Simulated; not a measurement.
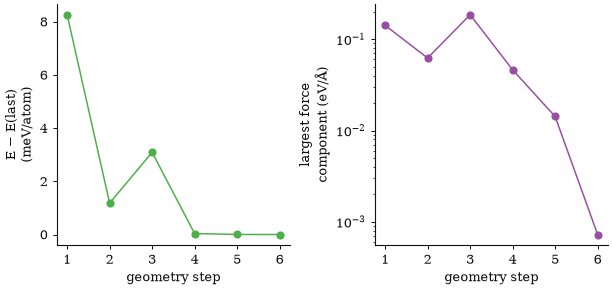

History of a geometry optimisation. Only the atoms move.

```
crystal:
  lattice:
    - [3.3715803566, 0.0, 0.0]
    - [-1.6857901783, 2.9198742397, 0.0]
    - [0.0, 0.0, 44.042630523]
  atoms:
    - { symbol: S, position: [0.0, 0.0, 0.3975842819] }
    - { symbol: Ti, position: [0.3333333333, 0.6666666667, 0.4300602898] }
    - { symbol: S, position: [0.6666666667, 0.3333333333, 0.4625362977] }
    - { symbol: S, position: [0.0, 0.0, 0.5374637023] }
    - { symbol: Ti, position: [0.3333333333, 0.6666666667, 0.5699397102] }
    - { symbol: S, position: [0.6666666667, 0.3333333333, 0.6024157181] }
  periodic: [true, true, false]
basis:
  ecutwfc: 420
kpoints:
  mp_grid: { grid: [15, 15, 1] }
hamiltonian:
  xc: pbe
  dispersion: d3bj
  hubbard: { sites: [{ species: Ti, l: d, u_eff: 2.0 }], double_counting: fll }
scf:
  occupations: { method: gaussian, width: 0.1 }
  mixing: { preconditioner: ldos }
output:
  forces: true
  eigenvalues: true
  stress: true
relax:
  adjacent_minimum: "off"
  f_tol: 0.01
  max_steps: 50
  constraints: [{ sites: [0, 3], fix: xy }]
```

Run as:
```bash
dft run input.yaml --threads 2 --pin off --max-ram 6144MiB --backend cpu --events-out ev --progress --plain --runs-dir out
```

Question: How did the optimisation end?

Answer: The optimisation met its thresholds at geometry 6, counting the start as the first. The energy fell by about 8.3 meV/atom from the first step to the last. Step 3 went uphill and was rejected by the line search. The largest force component goes from about 0.14 eV/Å at the start to 7 × 10⁻⁴ eV/Å at the end.

Cost: the calculation behind this (6 atoms in its input) took 2.6 min of wall time on 2 threads (processor not recorded). The program was a development build.
